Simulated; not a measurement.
# Which axis? Three views of TlInTe₂

TlInTe₂ in the tetragonal space group I4/mcm, a = 8.656 Å and c = 7.275 Å. This is the relaxed structure, by r²SCAN.

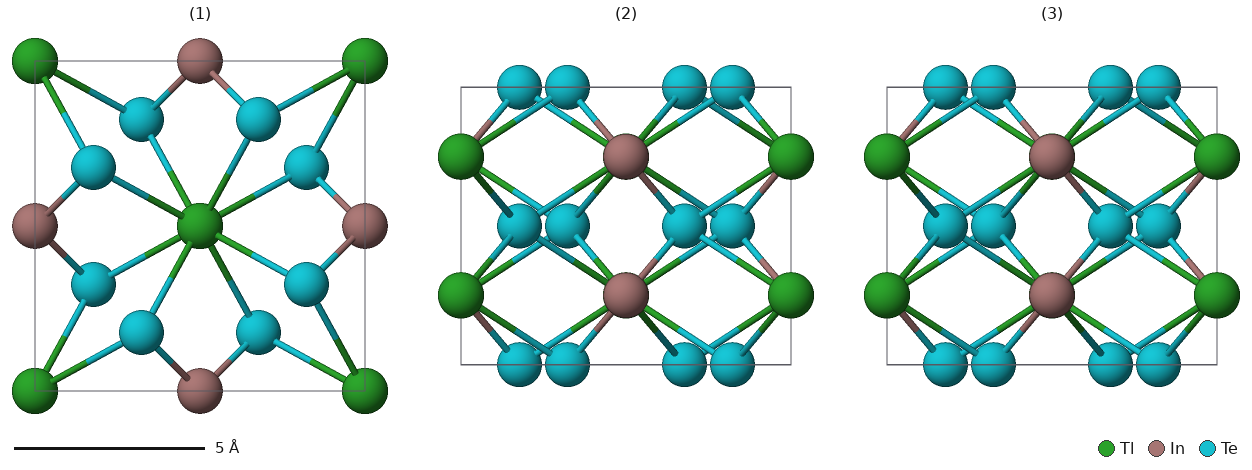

**Which panel looks down c?** Panel (1). Down c the outline of a tetragonal cell is a square, 8.66 Å on a side. The other two show rectangles of 8.66 by 7.28 Å.

Atoms that lie behind one another merge in such a view: the 30 balls drawn show at 18 places down a, 18 places down b and 17 places down c.

Cost of the run (cell relaxation, r2SCAN, TlInTe2, 8 atoms, k-mesh 6×6×6, cutoff 500 eV): 39 s of wall time on 8 threads of Arm Neoverse V2, shared host.
